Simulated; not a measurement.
# How the atoms sit in Ga₂Se₃

Ga₂Se₃, orthorhombic, space group Imm2 (No. 44), a = 3.787 Å, b = 11.368 Å and c = 5.446 Å. The picture shows the structure after relaxing cell and atoms with LDA.

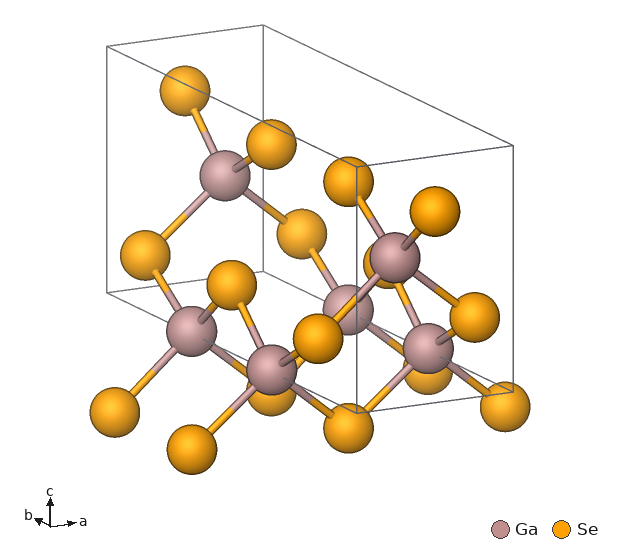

Thin lines mark the conventional cell. Atoms beyond the cell are drawn where they complete the neighbours of those inside.

Each Ga has four Se neighbours, 2.33–2.44 Å away, at the corners of a tetrahedron. The GaSe₄ tetrahedra share corners with one another. The bonds link all atoms into one three-dimensional net.

With 2 formula units in a cell of 234.5 Å³ the density is 5.33 g/cm³. Whether Ga₂Se₃ takes this structure at room conditions isn't tested here.

Run time: 2.4 min on 3 threads of Intel Xeon at 2.30GHz, shared host (cell relaxation, LDA, Ga2Se3, 5 atoms, k-mesh 10×10×10, cutoff 420 eV).
